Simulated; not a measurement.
YNiGe3. A set of calculations on one system.

Space group Cmmm; the calculation finds a residual pressure of about −5 GPa at this fixed cell; computed without spin polarisation. The cell comes from a database of computed structures, not from a measurement.

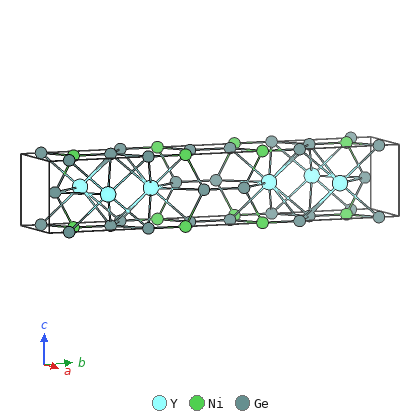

The conventional cell.

```
CELL_PARAMETERS angstrom
4.06618 0.00000 0.00000
0.00000 21.50825 0.00000
0.00000 0.00000 4.08783
ATOMIC_POSITIONS crystal
Y 0.00000 0.16872 0.50000
Y 0.50000 0.66872 0.50000
Y 0.50000 0.33128 0.50000
Y 0.00000 0.83128 0.50000
Ni 0.00000 0.39001 0.00000
Ni 0.50000 0.89001 0.00000
Ni 0.50000 0.10999 0.00000
Ni 0.00000 0.60999 0.00000
Ge 0.50000 0.44268 0.00000
Ge 0.00000 0.94268 0.00000
Ge 0.00000 0.05732 0.00000
Ge 0.50000 0.55732 0.00000
Ge 0.50000 0.21615 0.00000
Ge 0.00000 0.71615 0.00000
Ge 0.00000 0.28385 0.00000
Ge 0.50000 0.78385 0.00000
Ge 0.50000 0.05729 0.50000
Ge 0.00000 0.55729 0.50000
Ge 0.00000 0.44271 0.50000
Ge 0.50000 0.94271 0.50000
```

These are results of DFT LDA, scalar-relativistic, plane waves, PAW, not measurements.

Core electrons are frozen (PAW), so the maps are meaningful between the atoms, not at the nuclei.

### 1. Bonding charge

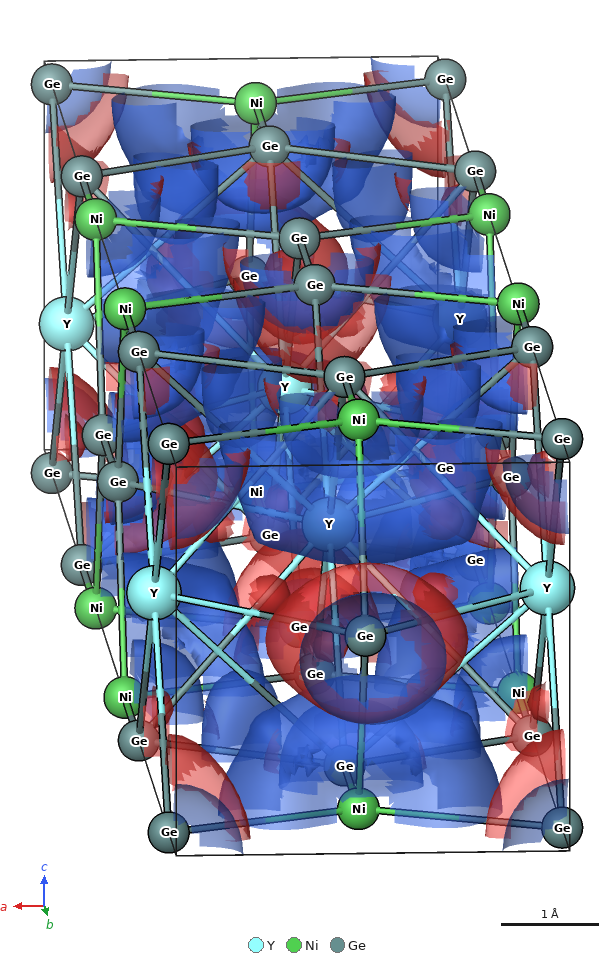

Density of the crystal less the sum of free-atom densities: blue surfaces at +0.03 and red ones at −0.03 e/Å³, in the conventional cell seen at an oblique angle (the regions close to the nuclei are left out). Cores are masked to 1.0 Å (Y), 0.8 Å (Ni) and 0.8 Å (Ge).

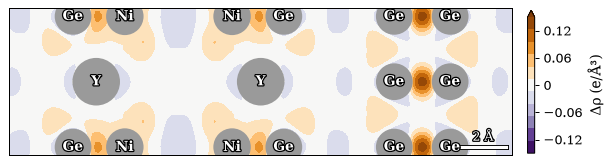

Also shown: a map on the (101̄) plane of the conventional cell, with grey discs over the atomic cores.

Question: Describe the bonding charge.

Answer: Ge–Ni (2.28 Å): Δρ is +0.07 e/Å³ at the midpoint. Ge–Ge (2.46 Å): Δρ is +0.14 e/Å³ at the midpoint, where it peaks: a build-up of bond charge. Ge–Y (3.06 Å): Δρ is about zero at the midpoint. Ni–Y (3.15 Å): Δρ is about zero at the midpoint. Over the whole cell, outside the masked cores, the largest gain, 0.14 e/Å³, lies 1.2 Å from a germanium nucleus, and the largest loss lies at the edge of the masked core of Ge. The rearranged charge, half the integral of |Δρ|, is about 0.16 e an atom. Bader charges: Y +1.51, Ni −0.58 and Ge −0.78 to −0.07 e. Among metals such charges hang on how the charge between the atoms is shared out.

### 2. States by energy

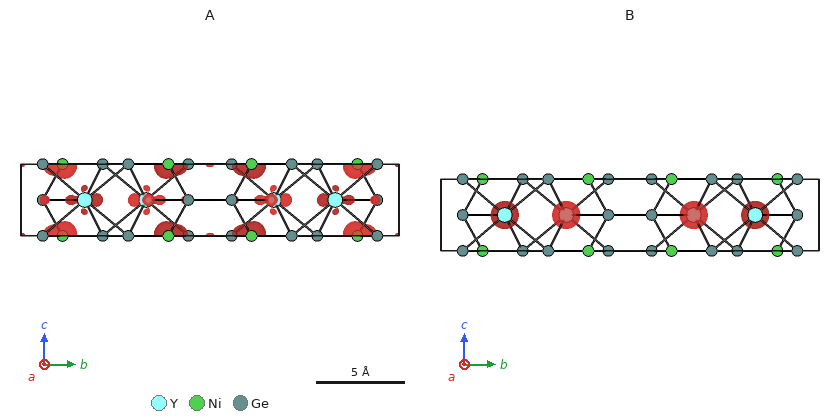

YNiGe3: densities of the states in two energy windows, as isosurfaces (each at a level of its own) in the conventional cell.

Question: The windows, about the Fermi level, are −22.76 to −22.49 eV and −1.2 to 0.0 eV. Which panel shows which?

Answer: Panel A: −1.2 to 0.0 eV, the filled states just under the Fermi level, mainly Ge 4p (40 %), Ni 3d (30 %) and Y 4d (25 %).
Panel B: −22.76 to −22.49 eV, a separate group of bands (semicore or deep states), mainly Y 4p (over 95 %).
The characters are Löwdin shares on a minimal set of atomic orbitals.

### 3. Taking out a sublattice

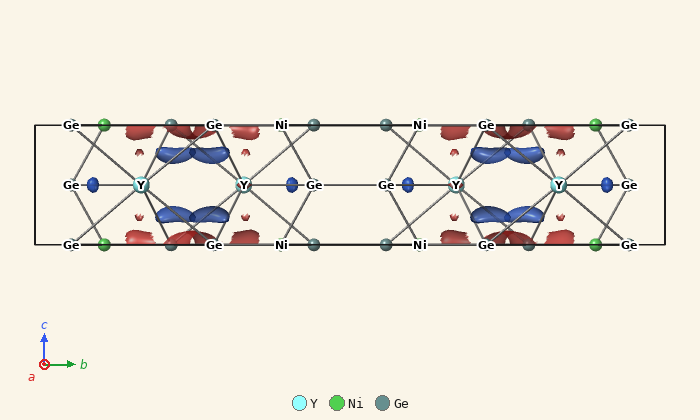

Density of the crystal less the densities of its Y sublattice and of the rest (Ni and Ge), each computed alone with the atoms in place (the rest with spin, the Y sublattice without): blue surfaces at +0.03 and red ones at −0.03 e/Å³, in the conventional cell seen along the a axis (the regions close to the nuclei are left out). Cores are masked to 1.0 Å (Y), 0.8 Å (Ni) and 0.8 Å (Ge).

Question: What does the difference density show?

Answer: Over the whole cell, outside the masked cores, the largest gain, 0.05 e/Å³, lies 0.9 Å from a germanium nucleus, and the largest loss, 0.07 e/Å³, lies 1.0 Å from a germanium nucleus. About 0.5 e is rearranged for each Y atom. By Bader's partition Y carries +1.51 e, so it gives electrons to the rest. Among metals such charges hang on how the charge between the atoms is shared out.

Question: What is E(crystal) − E(Y sublattice) − E(rest) for each Y atom?

Answer: E(crystal) − E(Y sublattice) − E(rest) is −6.6 eV for each Y atom (negative: bound). The references are the frozen sublattices, not the elements, so this isn't a formation energy. A moment in a sublattice run without spin would make it less negative.

Run times: 3.4 min (base cell), 2.2 min (state densities), 6.7 min (the rest) and 19 s (sublattice Y), on 2 threads of Arm Neoverse N1, with other jobs on the host.
